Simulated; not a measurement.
# CHSi (quartet): correlated methods under varied settings at scale of all distances = 1.283

What do other methods and options give for CHSi (quartet) at this geometry, and how long do they take?

Method: the settings change from run to run; program: unnamed code, Gaussian basis.

16 further runs of the same task are left out: 15 that didn't finish, 1 set aside as unsound or not needed.

## (1) What is computed

The geometry derives from a PBE0/def2-TZVP stationary point (not a proven minimum). All distances are scaled together.

3 atoms, charge 0, spin multiplicity 4.

Atoms are counted from 1 here; the program's logs count them from 0.

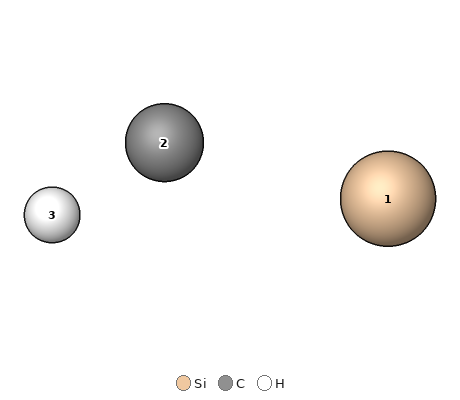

The structure; silicon light orange, carbon grey, hydrogen white; atoms are numbered from 1 in the order of the file.

## (2) CCSD(T)/6-31G

in.yaml

```yaml
crystal:
  periodic: [false, false, false]
  atoms:
    - {symbol: Si, position_ang: [0.000000, 0.041766, 0.791910]}
    - {symbol: C, position_ang: [0.000000, -0.162970, -1.627555]}
    - {symbol: H, position_ang: [0.000000, 0.778202, -2.671888]}
basis:
  gaussian: {orbitals: 6-31G}
magnetization: {spin_polarized: true, initial_magnetization: 3}
hamiltonian: {xc: {name: B3LYP}, pseudopotentials: {relativity: none}}
correlation: {method: ccsd_t, electrons: outside_noble_gas, diis_vectors: 4}
```

On the command line:

```
$ dft run in.yaml --threads 1 --pin off --events-out ev --progress --plain --max-ram 2393MiB
```

The log of the run:

```text
Functional definition: B3LYP
  name "B3LYP"
  cite "Stephens, Devlin, Chabalowski & Frisch, J. Phys. Chem. 98, 11623 (1994) doi:10.1021/j100096a001"
  cite "Becke, Phys. Rev. A 38, 3098 (1988) doi:10.1103/PhysRevA.38.3098"
  cite "Lee, Yang & Parr, Phys. Rev. B 37, 785 (1988) doi:10.1103/PhysRevB.37.785"
  cite "Vosko, Wilk & Nusair, Can. J. Phys. 58, 1200 (1980) doi:10.1139/p80-159"
  parameter a0 = 0.2
  parameter ax = 0.72
  parameter ac = 0.81
  exchange = (1 - a0 - ax)*slater_x + ax*b88_x + a0*exact_x
  correlation = (1 - ac)*vwn_rpa_c + ac*lyp_c
299 factors; integrals over basis functions are off by at most 3.0e-4 eV
mean field evaluation 1: about -8920.8495 eV, gradient 1.4e1 eV
mean field evaluation 2: about -8920.8721 eV, gradient 1.4e1 eV
mean field evaluation 4: about -8922.3672 eV, gradient 3.4e0 eV
mean field evaluation 8: about -8922.5091 eV, gradient 1.4e-1 eV
mean field evaluation 16: about -8922.5098 eV, gradient 2.0e-4 eV
mean field evaluation 32: about -8922.2748 eV, gradient 3.0e-1 eV
mean field evaluation 64: about -8920.3245 eV, gradient 3.6e0 eV
mean field -8922.50975478 eV, -327.8961855940 hartree, gradient 6.3e-6 eV, S^2 3.753943; 7 other end points of the search recorded, 0 dependent functions left out
6 core orbitals not correlated: weight in the atoms' cores, before any rotation towards them, 1.000 or more for the frozen orbitals, at most 0.000 for the correlated occupied ones
reference -8900.19755650 eV, -327.0762274310 hartree; 6, 3 occupied and 12, 15 virtual orbitals, 299 factors
second order -2.89274039 eV of doubles, -0.24764638 eV of singles
cycle   1  -3.35284415 eV  change   -2.2e-1 eV  update   8.5e-2
cycle   2  -3.55520174 eV  change   -2.0e-1 eV  update   3.4e-2
cycle   3  -3.64800523 eV  change   -9.3e-2 eV  update   1.8e-2
cycle   4  -3.65805428 eV  change   -1.0e-2 eV  update   8.1e-3
cycle   5  -3.66427477 eV  change   -6.2e-3 eV  update   4.4e-3
cycle   6  -3.66495231 eV  change   -6.8e-4 eV  update   2.3e-3
cycle   7  -3.66639356 eV  change   -1.4e-3 eV  update   1.2e-3
cycle   8  -3.66653243 eV  change   -1.4e-4 eV  update   6.5e-4
cycle   9  -3.66700934 eV  change   -4.8e-4 eV  update   3.8e-4
cycle  10  -3.66685713 eV  change    1.5e-4 eV  update   1.8e-4
cycle  11  -3.66681398 eV  change    4.3e-5 eV  update   8.9e-5
cycle  12  -3.66676307 eV  change    5.1e-5 eV  update   4.0e-5
cycle  13  -3.66675648 eV  change    6.6e-6 eV  update   2.0e-5
cycle  14  -3.66676401 eV  change   -7.5e-6 eV  update   1.1e-5
cycle  15  -3.66676931 eV  change   -5.3e-6 eV  update   5.4e-6
perturbative correction -0.15574757 eV, -0.0057236176 hartree
WARN: these amplitudes may be one of several solutions (largest doubles amplitude 0.08, level shift 0.02 eV)
Total energy: -8904.02007339 eV, -327.2167023354 hartree
```

It took 3.1 s on 1 thread of Arm Neoverse V1, shared host.

From the report: ⟨S²⟩ of the determinant 3.754 (pure quartet: 3.75); correlation -3.8225 eV; T1 0.033; largest double amplitude 0.08. The orbitals are Kohn-Sham ones, so correlation energy and T1 don't compare with those on Hartree-Fock orbitals. The report flags that the cluster equations may have other roots.

## (3) CCSDT/6-31G

in.yaml

```yaml
crystal:
  periodic: [false, false, false]
  atoms:
    - {symbol: Si, position_ang: [0.000000, 0.041766, 0.791910]}
    - {symbol: C, position_ang: [0.000000, -0.162970, -1.627555]}
    - {symbol: H, position_ang: [0.000000, 0.778202, -2.671888]}
basis:
  gaussian: {orbitals: 6-31G}
magnetization: {spin_polarized: false, initial_magnetization: 3}
hamiltonian: {xc: {name: PBE0}}
correlation: {method: ccsdt, electrons: valence}
output: {forces: true}
```

Same command.

The log of the run:

```text
Functional definition: PBE0
  name "PBE0"
  cite "Adamo & Barone, J. Chem. Phys. 110, 6158 (1999) doi:10.1063/1.478522"
  cite "Perdew, Burke & Ernzerhof, Phys. Rev. Lett. 77, 3865 (1996) doi:10.1103/PhysRevLett.77.3865"
  parent pbe
  parameter a = 0.25
  parameter kappa = 0.804
  parameter beta = 0.06672455060314922
  exchange = (1 - a)*pbe_x(kappa = kappa, mu = beta*pi^2/3) + a*exact_x
  correlation = pbe_c(beta = beta)
509 factors; integrals over basis functions are off by at most 4.8e-8 eV
mean field evaluation 1: about -8916.2070 eV, gradient 1.3e1 eV
mean field evaluation 2: about -8916.2052 eV, gradient 1.3e1 eV
mean field evaluation 4: about -8916.8467 eV, gradient 6.7e0 eV
mean field evaluation 8: about -8917.1574 eV, gradient 3.8e-1 eV
mean field evaluation 16: about -8917.1582 eV, gradient 1.6e-5 eV
mean field -8917.15824130 eV, -327.6995211008 hartree, gradient 2.0e-6 eV, S^2 3.750000; 2 other end points of the search recorded, 0 dependent functions left out
mean field evaluation 32: about -8900.6624 eV, gradient 1.2e0 eV
mean field evaluation 64: about -8900.7635 eV, gradient 3.2e-1 eV
6 core orbitals not correlated: weight in the atoms' cores, before any rotation towards them, 1.000 or more for the frozen orbitals, at most 0.000 for the correlated occupied ones
reference -8900.26250447 eV, -327.0786142245 hartree; 6, 3 occupied and 12, 15 virtual orbitals, 509 factors
second order -2.84557127 eV of doubles, -0.21107245 eV of singles
cycle   1  -3.29909176 eV  change   -2.5e-1 eV  update   9.8e-2
cycle   2  -3.55791089 eV  change   -2.6e-1 eV  update   5.3e-2
cycle   3  -3.79554990 eV  change   -2.4e-1 eV  update   2.8e-2
cycle   4  -3.79937500 eV  change   -3.8e-3 eV  update   1.1e-2
cycle   5  -3.81248218 eV  change   -1.3e-2 eV  update   6.6e-3
cycle   6  -3.81881672 eV  change   -6.3e-3 eV  update   3.7e-3
cycle   7  -3.81965892 eV  change   -8.4e-4 eV  update   2.3e-3
cycle   8  -3.81981248 eV  change   -1.5e-4 eV  update   1.3e-3
cycle   9  -3.82010762 eV  change   -3.0e-4 eV  update   6.1e-4
cycle  10  -3.81982137 eV  change    2.9e-4 eV  update   3.8e-4
cycle  11  -3.82002890 eV  change   -2.1e-4 eV  update   2.2e-4
cycle  12  -3.82004780 eV  change   -1.9e-5 eV  update   9.9e-5
cycle  13  -3.82003255 eV  change    1.5e-5 eV  update   5.4e-5
cycle  14  -3.82006557 eV  change   -3.3e-5 eV  update   3.0e-5
cycle  15  -3.82005600 eV  change    9.6e-6 eV  update   1.8e-5
cycle  16  -3.82005385 eV  change    2.2e-6 eV  update   9.7e-6
cycle  17  -3.82005314 eV  change    7.0e-7 eV  update   5.8e-6
cycle  18  -3.82005066 eV  change    2.5e-6 eV  update   3.8e-6
cycle  19  -3.82005112 eV  change   -4.6e-7 eV  update   2.4e-6
cycle  20  -3.82005191 eV  change   -7.9e-7 eV  update   1.6e-6
cycle  21  -3.82005246 eV  change   -5.5e-7 eV  update   1.1e-6
cycle  22  -3.82005315 eV  change   -6.9e-7 eV  update   7.1e-7
cycle  23  -3.82005341 eV  change   -2.6e-7 eV  update   4.5e-7
cycle  24  -3.82005342 eV  change   -5.6e-9 eV  update   2.7e-7
cycle  25  -3.82005348 eV  change   -6.4e-8 eV  update   1.5e-7
cycle  26  -3.82005346 eV  change    1.5e-8 eV  update   9.0e-8
the calculation of the forces begins
Total energy: -8904.08255793 eV, -327.2189986000 hartree
Atom 0 at     0.000000     0.041766     0.791910 Å, force    -0.000000    -0.120161    -2.403649 eV/Å
Atom 1 at     0.000000    -0.162970    -1.627555 Å, force    -0.000000     2.475091    -0.423377 eV/Å
Atom 2 at     0.000000     0.778202    -2.671888 Å, force     0.000000    -2.354929     2.827026 eV/Å
Dipole moment:     0.000000     0.079661     0.220388 e Å
```

Wall time 7 s (1 thread of Arm Neoverse V1, shared host).

From the report: correlation -3.8201 eV; T1 0.027; largest double amplitude 0.10. The orbitals are Kohn-Sham ones, so correlation energy and T1 don't compare with those on Hartree-Fock orbitals.

## (4) CISD/6-31G*

Changes to in.yaml since step 3:

```diff
@@ -7,6 +7,5 @@
 basis:
-  gaussian: {orbitals: 6-31G}
+  gaussian: {orbitals: "6-31G*"}
 magnetization: {spin_polarized: false, initial_magnetization: 3}
-hamiltonian: {xc: {name: PBE0}}
-correlation: {method: ccsdt, electrons: valence}
+correlation: {active_space: {ras: {orbitals: [3, 3, 24], electrons: 9, max_holes: 2, max_particles: 2}, fixed_orbitals: true}}
 output: {forces: true}
```

Same command.

The log of the run:

```text
Functional definition: HF
  name "HF"
  cite "Fock, Z. Phys. 61, 126 (1930) doi:10.1007/BF01340294"
  parent pbe
  exchange = exact_x
  correlation = 0
341 factors; integrals over basis functions are off by at most 1.0e-3 eV
mean field evaluation 1: about -8899.8397 eV, gradient 7.1e0 eV
mean field evaluation 2: about -8899.8575 eV, gradient 7.1e0 eV
mean field evaluation 4: about -8900.7504 eV, gradient 2.0e0 eV
mean field evaluation 8: about -8900.9367 eV, gradient 1.2e0 eV
mean field evaluation 16: about -8900.9841 eV, gradient 1.5e-6 eV
mean field evaluation 32: about -8900.8311 eV, gradient 3.0e-6 eV
mean field evaluation 64: about -8900.8311 eV, gradient 2.2e-6 eV
mean field evaluation 96: about -8898.2243 eV, gradient 9.9e0 eV
mean field evaluation 128: about -8900.8311 eV, gradient 2.0e-4 eV
mean field -8900.98405797 eV, -327.1051308265 hartree, gradient 5.5e-6 eV, S^2 3.750000; 8 other end points of the search recorded, 0 dependent functions left out
reference -8900.98405797 eV, -327.1051308265 hartree; 12, 9 occupied and 24, 27 virtual orbitals, 341 factors
state -8905.63540296 eV, -327.2760646022 hartree
the calculation of the forces begins
mean field evaluation 160: about -8900.9664 eV, gradient 1.4e-1 eV
Total energy: -8905.63540296 eV, -327.2760646022 hartree
Atom 0 at     0.000000     0.041766     0.791910 Å, force     0.000000    -0.156021    -3.087254 eV/Å
Atom 1 at     0.000000    -0.162970    -1.627555 Å, force    -0.000000     2.885821    -0.212252 eV/Å
Atom 2 at     0.000000     0.778202    -2.671888 Å, force     0.000000    -2.729800     3.299506 eV/Å
Dipole moment:    -0.000000     0.100337     0.335911 e Å
```

Run time: 3.6 s. Hardware: 1 thread of Arm Neoverse V1, shared host.

From the report: 36,440 determinants.

## (5) BCCD(T) on UHF/STO-3G

in.yaml

```yaml
crystal:
  periodic: [false, false, false]
  atoms:
    - {symbol: Si, position_ang: [0.000000, 0.041766, 0.791910]}
    - {symbol: C, position_ang: [0.000000, -0.162970, -1.627555]}
    - {symbol: H, position_ang: [0.000000, 0.778202, -2.671888]}
basis:
  gaussian: {orbitals: STO-3G}
magnetization: {spin_polarized: true, initial_magnetization: 3}
correlation: {method: bccd_t, electrons: outside_noble_gas, diis_vectors: 2}
accuracy: high
scf: {lower_state_search: off}
```

Same command.

The log of the run:

```text
Functional definition: HF
  name "HF"
  cite "Fock, Z. Phys. 61, 126 (1930) doi:10.1007/BF01340294"
  parent pbe
  exchange = exact_x
  correlation = 0
these checks for a lower state are left out or cut short: stability, starts, cluster_reference, orbital_swaps, neighbouring_geometries, increment
236 factors; integrals over basis functions are off by at most 3.1e-8 eV
mean field evaluation 1: about -8795.0927 eV, gradient 7.8e0 eV
mean field evaluation 2: about -8795.1239 eV, gradient 7.7e0 eV
mean field evaluation 4: about -8796.2664 eV, gradient 2.2e0 eV
mean field evaluation 8: about -8796.4808 eV, gradient 1.4e-1 eV
mean field evaluation 16: about -8796.4800 eV, gradient 2.3e-8 eV
mean field -8796.48002688 eV, -323.2646785194 hartree, gradient 2.3e-8 eV, S^2 3.801268; 0 other end points of the search recorded, 0 dependent functions left out
6 core orbitals not correlated: weight in the atoms' cores, before any rotation towards them, 1.000 or more for the frozen orbitals, at most 0.000 for the correlated occupied ones
reference -8796.48002688 eV, -323.2646785194 hartree; 6, 3 occupied and 3, 6 virtual orbitals, 236 factors
second order -1.36791229 eV of doubles, -0.00000000 eV of singles
cycle   1  -1.85148022 eV  change   -4.8e-1 eV  update   8.8e-2
cycle   2  -2.21300566 eV  change   -3.6e-1 eV  update   4.7e-2
cycle   3  -2.28700873 eV  change   -7.4e-2 eV  update   2.5e-2
cycle   4  -2.29892735 eV  change   -1.2e-2 eV  update   1.5e-2
cycle   5  -2.30915698 eV  change   -1.0e-2 eV  update   9.8e-3
cycle   6  -2.30394590 eV  change    5.2e-3 eV  update   4.3e-3
cycle   7  -2.29706168 eV  change    6.9e-3 eV  update   2.8e-3
cycle   8  -2.29610701 eV  change    9.5e-4 eV  update   1.6e-3
cycle   9  -2.29551568 eV  change    5.9e-4 eV  update   1.0e-3
cycle  10  -2.29559564 eV  change   -8.0e-5 eV  update   6.5e-4
cycle  11  -2.29553107 eV  change    6.5e-5 eV  update   3.3e-4
cycle  12  -2.29557625 eV  change   -4.5e-5 eV  update   2.2e-4
cycle  13  -2.29542906 eV  change    1.5e-4 eV  update   1.3e-4
cycle  14  -2.29541964 eV  change    9.4e-6 eV  update   6.9e-5
cycle  15  -2.29533231 eV  change    8.7e-5 eV  update   4.8e-5
cycle  16  -2.29530828 eV  change    2.4e-5 eV  update   2.9e-5
cycle  17  -2.29530844 eV  change   -1.6e-7 eV  update   1.8e-5
cycle  18  -2.29532961 eV  change   -2.1e-5 eV  update   1.1e-5
cycle  19  -2.29533109 eV  change   -1.5e-6 eV  update   4.4e-6
cycle  20  -2.29533734 eV  change   -6.3e-6 eV  update   2.9e-6
cycle  21  -2.29534009 eV  change   -2.7e-6 eV  update   1.8e-6
cycle  22  -2.29534154 eV  change   -1.5e-6 eV  update   1.3e-6
cycle  23  -2.29534109 eV  change    4.5e-7 eV  update   8.9e-7
cycle  24  -2.29534136 eV  change   -2.7e-7 eV  update   5.0e-7
cycle  25  -2.29534112 eV  change    2.4e-7 eV  update   2.7e-7
cycle  26  -2.29534098 eV  change    1.4e-7 eV  update   1.8e-7
cycle  27  -2.29534085 eV  change    1.2e-7 eV  update   1.1e-7
cycle  28  -2.29534073 eV  change    1.2e-7 eV  update   7.1e-8
cycle  29  -2.29534073 eV  change   -4.3e-9 eV  update   5.8e-8
cycle  30  -2.29534073 eV  change    7.2e-9 eV  update   4.8e-8
cycle  31  -2.29534073 eV  change  -9.5e-10 eV  update   4.1e-8
cycle  32  -2.29534030 eV  change    4.3e-7 eV  update   1.2e-7
cycle  33  -2.29534012 eV  change    1.8e-7 eV  update   8.2e-8
cycle  34  -2.29534004 eV  change    8.0e-8 eV  update   4.3e-8
cycle  35  -2.29534002 eV  change    2.2e-8 eV  update   2.9e-8
cycle  36  -2.29534001 eV  change    7.0e-9 eV  update   1.7e-8
cycle  37  -2.29534002 eV  change   -9.8e-9 eV  update   1.2e-8
cycle  38  -2.29534003 eV  change   -5.4e-9 eV  update   7.7e-9
cycle  39  -2.29534004 eV  change   -8.3e-9 eV  update   5.1e-9
cycle  40  -2.29534004 eV  change   -2.6e-9 eV  update   3.2e-9
cycle  41  -2.29534004 eV  change   -3.0e-9 eV  update   2.1e-9
cycle  42  -2.29534004 eV  change  -6.7e-10 eV  update   1.4e-9
cycle  43  -2.29534005 eV  change   -1.3e-9 eV  update   1.0e-9
cycle  44  -2.29534005 eV  change  -2.6e-10 eV  update  7.3e-10
cycle  45  -2.29534005 eV  change  -3.5e-10 eV  update  5.6e-10
perturbative correction -0.08026106 eV, -0.0029495395 hartree
Total energy: -8798.85562798 eV, -323.3519802498 hartree
Checks for a lower state left out: stability, starts, cluster_reference, orbital_swaps, neighbouring_geometries, increment
```

Wall time 0.36 s (1 thread of Arm Neoverse V1, shared host).

From the report: ⟨S²⟩ of the determinant 3.801 (pure quartet: 3.75); correlation -2.3756 eV; largest double amplitude 0.11.

## (6) MP2 on UHF/6-31G

in.yaml

```yaml
crystal:
  periodic: [false, false, false]
  atoms:
    - {symbol: Si, position_ang: [0.000000, 0.041766, 0.791910]}
    - {symbol: C, position_ang: [0.000000, -0.162970, -1.627555]}
    - {symbol: H, position_ang: [0.000000, 0.778202, -2.671888]}
basis:
  gaussian: {orbitals: 6-31G}
magnetization: {spin_polarized: true, initial_magnetization: 3}
correlation: {method: mp2, electrons: outside_noble_gas}
```

Launched as before.

The log of the run:

```text
Functional definition: HF
  name "HF"
  cite "Fock, Z. Phys. 61, 126 (1930) doi:10.1007/BF01340294"
  parent pbe
  exchange = exact_x
  correlation = 0
299 factors; integrals over basis functions are off by at most 3.0e-4 eV
mean field evaluation 1: about -8899.7841 eV, gradient 6.3e0 eV
mean field evaluation 2: about -8899.7853 eV, gradient 6.3e0 eV
mean field evaluation 4: about -8900.5714 eV, gradient 2.0e0 eV
mean field evaluation 8: about -8900.7685 eV, gradient 1.4e-1 eV
mean field evaluation 16: about -8896.1974 eV, gradient 1.6e1 eV
mean field evaluation 32: about -8900.6973 eV, gradient 1.1e-4 eV
mean field evaluation 64: about -8900.7633 eV, gradient 3.2e-1 eV
mean field -8900.76907324 eV, -327.0972302838 hartree, gradient 2.2e-6 eV, S^2 3.783443; 11 other end points of the search recorded, 0 dependent functions left out
6 core orbitals not correlated: weight in the atoms' cores, before any rotation towards them, 1.000 or more for the frozen orbitals, at most 0.000 for the correlated occupied ones
reference -8900.76907324 eV, -327.0972302838 hartree; 6, 3 occupied and 12, 15 virtual orbitals, 299 factors
second order -2.33804561 eV of doubles, -0.00000000 eV of singles
Total energy: -8903.10711885 eV, -327.1831518750 hartree
```

It took 0.42 s on 1 thread of Arm Neoverse V1, shared host.

From the report: ⟨S²⟩ of the determinant 3.783 (pure quartet: 3.75).

## (7) CASSCF(3,9)/6-31G

in.yaml

```yaml
crystal:
  periodic: [false, false, false]
  atoms:
    - {symbol: Si, position_ang: [0.000000, 0.041766, 0.791910]}
    - {symbol: C, position_ang: [0.000000, -0.162970, -1.627555]}
    - {symbol: H, position_ang: [0.000000, 0.778202, -2.671888]}
basis:
  gaussian: {orbitals: 6-31G, point_charges: [{charge: -1.00, position_ang: [3.705, 0.666, 0.452]}]}
magnetization: {spin_polarized: false, initial_magnetization: 3}
correlation: {active_space: {window: {electrons: 3, orbitals: 9}, states: [{multiplicity: 4, weights: [1, 0.5, 1]}], root: 2}}
output: {forces: true}
```

Launched as before.

The log of the run:

```text
Functional definition: HF
  name "HF"
  cite "Fock, Z. Phys. 61, 126 (1930) doi:10.1007/BF01340294"
  parent pbe
  exchange = exact_x
  correlation = 0
509 factors; integrals over basis functions are off by at most 4.8e-8 eV
mean field evaluation 1: about -8899.9559 eV, gradient 6.8e0 eV
mean field evaluation 2: about -8899.9568 eV, gradient 6.8e0 eV
mean field evaluation 4: about -8900.9913 eV, gradient 2.5e0 eV
mean field evaluation 8: about -8901.1104 eV, gradient 3.0e-1 eV
mean field evaluation 16: about -8901.0734 eV, gradient 5.2e-1 eV
mean field evaluation 32: about -8901.0956 eV, gradient 1.2e0 eV
mean field -8901.11259749 eV, -327.1098545671 hartree, gradient 1.6e-6 eV, S^2 3.750000; 5 other end points of the search recorded, 0 dependent functions left out
reference -8901.11259749 eV, -327.1098545671 hartree; 12, 9 occupied and 12, 15 virtual orbitals, 509 factors
state -8901.23806253 eV, -327.1144653222 hartree
state -8900.72623028 eV, -327.0956558337 hartree
state -8898.43172728 eV, -327.0113344038 hartree
the calculation of the forces begins
Total energy: -8898.43172728 eV, -327.0113344038 hartree
Atom 0 at     0.000000     0.041766     0.791910 Å, force     0.519328    -0.468432    -0.069243 eV/Å
Atom 1 at     0.000000    -0.162970    -1.627555 Å, force    -0.242000     3.540034    -2.061073 eV/Å
Atom 2 at     0.000000     0.778202    -2.671888 Å, force     0.048850    -3.039729     1.988028 eV/Å
Dipole moment:     0.210695     0.114914     0.640469 e Å
```

It took 1.8 s on 1 thread of Arm Neoverse V1, shared host.

From the report: 84 determinants; active occupations (of the averaged states) 0.99, 0.97, 0.41, 0.40, 0.23, 0.00, 0.00, 0.00, 0.00.

## (8) The runs in one table

Where basis and cores are those of an earlier FCI/6-31G run (-8904.1402 eV), and the state is the same kind, the miss against it is given. † marks a result that the program doubts.

| level | correlated | functions | energy (eV) | from FCI (meV) | time |
| --- | --- | --- | --- | --- | --- |
| CCSD(T)/6-31G (on B3LYP orbitals) † | outside noble gas | 24 | -8904.0201 |  | 3.1 s |
| CCSDT/6-31G (on PBE0 orbitals) | valence | 24 | -8904.0826 | 57.7 | 7 s |
| CISD/6-31G* | outside noble gas | 36 | -8905.6354 |  | 3.6 s |
| BCCD(T) on UHF/STO-3G | outside noble gas | 15 | -8798.8556 |  | 0.36 s |
| MP2 on UHF/6-31G | outside noble gas | 24 | -8903.1071 | 1033.1 | 0.42 s |
| CASSCF(3,9)/6-31G (excited root 2 of an average, beside a point charge) |  | 24 | -8898.4317 |  | 1.8 s |

## (9) Results

| quantity | value |
| --- | --- |
| runs | 6 |
| quickest | BCCD(T) on UHF/STO-3G, 0.36 s |
| slowest | CCSDT/6-31G (on PBE0 orbitals), 7 s |

**Reading.** Total energies in different bases, with other cores or another treatment of relativity can't be set against each other. CCSDT/6-31G (on PBE0 orbitals) took 20 times as long as BCCD(T) on UHF/STO-3G; the jobs differ in more than the method. Among the correlated runs with a miss given, it spans +58 to +1033 meV. Cores frozen from Kohn-Sham orbitals shift the total energy.
